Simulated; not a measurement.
# The substitutional impurity Y_Hf in HfO2 (P2_1/c) at charge −1, part 2 of 2

Aim: the structure, spin and electronic states of Y_Hf in HfO2 (P2_1/c) with charge −1. The model is a cell of 96 host atoms with 1 Hf taken out and 1 Y put in.

Plane-wave PAW DFT, r2SCAN; relaxation and single points of a defect supercell at fixed charge in a uniform background.

So far: The starting structure; Geometry, r2SCAN.

### 3. Single point on the relaxed structure

Level of this step: plane-wave PAW DFT, r2SCAN; single point of a charged defect supercell on the structure relaxed with r2SCAN; PAW set soft_1.

The relaxed structure is kept and the sampling changed to a 2×2×2 shifted mesh. This run also reports how far each state near the gap is spread.

The sampling is now a 2×2×2 shifted mesh.

The input, qm1.point/input.yaml:

```yaml
crystal:
  checkpoint: "../qm1.relax.run"
  host: checkpoint
total_charge: -1
basis:
  ecutwfc: 500
  xc_grid: 2
hamiltonian:
  xc: r2scan
  pseudopotentials: { kind: paw, paw: { folder: soft_1 } }
kpoints:
  mp_grid: { grid: [2, 2, 2], shift: [0.5, 0.5, 0.5] }
scf:
  occupations: { method: fermi_dirac, width: 0.01 }
  max_iter: 80
output:
  forces: true
  eigenvalues: true
  charged_corrections:
    epsilon: [[5.04, 0.0, 0.14], [0.0, 5.06, 0.0], [0.14, 0.0, 4.74]]
    static_epsilon: [[21.35, 0.0, 1.58], [0.0, 19.46, 0.0], [1.58, 0.0, 15.71]]
    defect_position: [0.638089, 0.520914, 0.604131]
  eigenstates: { localisation: true }
  populations: true
  band_densities: [{ bands: [v1, v1] }, { bands: [c1, c1] }]
  write_density: true
  write_potential: true
  volumetric_format: npy
  elf: true
checkpoint:
  read: "../qm1.relax.run"
  write: "../qm1.point.run"
  compress: false
  write_wavefunctions: false
  write_every: 100000
```

The run is started by

```
dft run input.yaml --threads 32 --pin off --max-ram 56524MiB --backend cuda --events-out ev --progress --plain --runs-dir out --max-vram 78GiB
```

Numbers of over 12 decimals in the logs are rounded to 6 here.

The program printed:

```text
[...]
crystal.checkpoint: the structure is that of <dir>, a `relax` run, at its step 6: its result, under r2scan at a charge of -1 e; 96 atoms read, 0 with a starting moment; crystal.structure_sha256 for this input is
[...]
Crystal: 96 atoms, lattice volume = 1107.655 Å³
Basis set: ecut = 500 eV, 28081 PW (Γ), exchange–correlation on 150×160×160 points (8 copies of the dense FFT grid, shifted against one another)
Bands: 722, of which v1, the nominal top of the filled ones, is band 601 counted from 1 (600 counted from 0)
Symmetry: 1 space group operations
[...]
k-points: 4 of 8 (time reversal used)
[...]
iter 1 solved again at ethr=2.53e-8 eV; its pass at ethr=3.10e-3 eV (dr2=3.04e-4 eV) is discarded
[...]
SCF iter   4: F=-528179.649005 eV  HF=-528179.649005 eV  |F-HF|=1.08e-8  |Δ(HF+E_count)|=   4.54e-9  Δρ=1.73e-6  dr2=2.21e-8  dr2_τ=1.87e-9  ethr=8.32e-12  ⟨swp⟩=10.0  Hψ=27662  notcnv=0
SCF 1 converged in 4 iterations: F = -528179.649005 eV  dr2 = 2.21e-8
[...]
SCF converged after 4 iterations
Free energy (F): -528179.649005 eV
[...]
Internal energy: -528179.649005 eV  (E = F + TS)
E sigma→0 (E₀):  -528179.649005 eV
Fermi energy:    14.833106 eV
[...]
--- Löwdin populations: 96 sites ---
  site symbol       q [e]
     0     Hf     24.5124
     1     Hf     24.5129
  [... 19 atoms left out ...]
    21      O      6.6710
  [... 30 atoms left out ...]
    52      O      6.7097
  [... 14 atoms left out ...]
    67      O      6.7116
  [... 4 atoms left out ...]
    72     Hf     24.5151
  [... 10 atoms left out ...]
    83      O      6.6749
  [... 3 atoms left out ...]
    87      Y      9.8852
  [... 1 atom left out ...]
    89      O      6.7198
    90      O      6.7200
  [... 1 atom left out ...]
    92      O      6.6718
  [... 3 atoms left out ...]
  spilling = 0.002729 (of n_electrons = 1202.000000)
--- Band densities, each state counted as filled ---
  window                                       electrons  max residual (eV)  cut levels
  bands: [v1, v1]                               2.000000             4.8e-9           0
  bands: [c1, c1]                               2.000000             7.5e-5           0
```

It took 6.4 s on 1 × NVIDIA GB200 with 32 threads of Arm Neoverse V2, shared host; peak memory 3.9 GiB; 68 s of CPU time.

Under r2SCAN at a 2×2×2 shifted mesh the largest force component on this structure is 0.01 eV/Å.

From eigenstates.tsv, first k-point; energies on the run's zero. The participation number counts the atoms that a state is spread over, of 96; bands count from 0.

| spin | band | energy (eV) | occupation | participation | largest share on | share |
| --- | --- | --- | --- | --- | --- | --- |
| both | 595 | 12.080 | 2.00 | 41.4 | O84 | 0.06 |
| both | 596 | 12.100 | 2.00 | 43.9 | O83 | 0.04 |
| both | 597 | 12.193 | 2.00 | 40.0 | O22 | 0.08 |
| both | 598 | 12.218 | 2.00 | 34.5 | O93 | 0.06 |
| both | 599 | 12.380 | 2.00 | 26.6 | O71 | 0.06 |
| both | 600 | 12.430 | 2.00 | 26.0 | O84 | 0.07 |
| both | 601 | 17.300 | 0.00 | 58.3 | Hf28 | 0.03 |
| both | 602 | 17.371 | 0.00 | 61.1 | Hf16 | 0.04 |
| both | 603 | 17.505 | 0.00 | 64.4 | Hf4 | 0.03 |
| both | 604 | 17.630 | 0.00 | 52.3 | Hf52 | 0.04 |
| both | 605 | 17.667 | 0.00 | 53.9 | Hf37 | 0.05 |

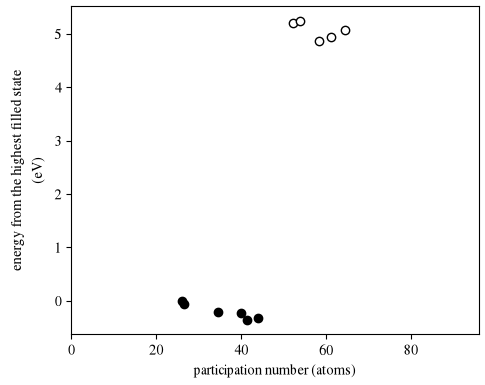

States next to the filling edge at the first k-point: energy against spread. Filled marks are occupied, open marks empty.

Under r2SCAN at the first k-point of a 2×2×2 shifted mesh, the highest filled state is spread over 26 of 96 atoms, and the lowest empty one, 4.87 eV above it, is spread over 58 of 96 atoms.

Valence electrons by atom (Löwdin), nearest atoms first, with the excess over far atoms of the same element, which can also hold differences between inequivalent host sites (the log counts sites from 0):

| atom | distance from the centre (Å) | electrons | excess |
| --- | --- | --- | --- |
| Y88 | 0.04 | 9.885 | - |
| O93 | 2.15 | 6.672 | -0.035 |
| O22 | 2.18 | 6.671 | -0.036 |
| O84 | 2.25 | 6.675 | -0.032 |
| O91 | 2.27 | 6.720 | 0.013 |
| O68 | 2.27 | 6.712 | 0.004 |
| O90 | 2.33 | 6.720 | 0.013 |
| O53 | 2.34 | 6.710 | 0.002 |

From the caveats of place-levels on the r2SCAN run of this state at a 2×2×2 shifted mesh, each cut to its opening words:

- charge −1: it parts from the run at its places by a charge that spreads by about 4.4 Å along one vector (1.8 Å or more is wide), by its potential at epsilon [[5.04, 0, [...]
- charge −1: its displacements don't fall off away from the defect: farther atoms stand 0.012 Å off the host's places

### 4. What came out

```
charge                                                                 : −1
total moment                                                           : none, the run has no spin polarisation
energy gained in the first finished relaxation of this state as set up : 2.82 eV, from the randomly displaced start
largest displacement from the ideal sites                              : 0.14 Å
neighbours of Y88                                                      : O 2.16, O 2.17, O 2.24, O 2.28, O 2.30, O 2.32, O 2.34 Å
move of Y88 off its site                                               : 0.04 Å
highest filled state at the first k-point                              : spread over 26 of 96 atoms
lowest empty state at the first k-point                                : 4.87 eV above it, spread over 58 of 96 atoms
```

In words: At charge −1 the cell relaxes by 2.82 eV from its start (a figure that depends in part on that start) in its first finished relaxation; after the last one (r2SCAN) atoms stand up to 0.14 Å from the ideal sites; at the first k-point the highest filled state is spread over 26 of 96 atoms and the lowest empty one lies 4.87 eV above it. place-levels (r2SCAN) holds charge −1 at 0 μB, and puts (0/−1) at 0.04 eV above the valence top, with a gap of 4.60 eV. The energy fell by 2.819 eV from the randomly displaced start; against the sites as typed, O22 ends farthest off, by 0.14 Å, once the mean shift is taken out. Against a neutral run at the same places, place-levels reads the difference in charge as wide (4.44 Å where it is widest against the cell, wide from 1.81 Å); the carrier so read can be that of either run. Limits: r2SCAN makes the gap too small and tends to spread out bound carriers; spin–orbit coupling, which can matter with heavy atoms, is left out.

[Logs are printed without paths, hosts, clocks, repeated set-up lines and the standing remarks that a program may print on its own settings, such as how far it seeks lower states.]

[Hosts, paths, dates, database ids (printed as entryN), source tags and the programs' standing remarks are cut or masked in the printed files.]

[A defect's name tells the site on which it was built; relaxed atoms can leave that site.]

[For some hosts the program warned that the k-mesh of the response run may be too coarse for force constants and the static dielectric constant; such warnings are not shown here.]
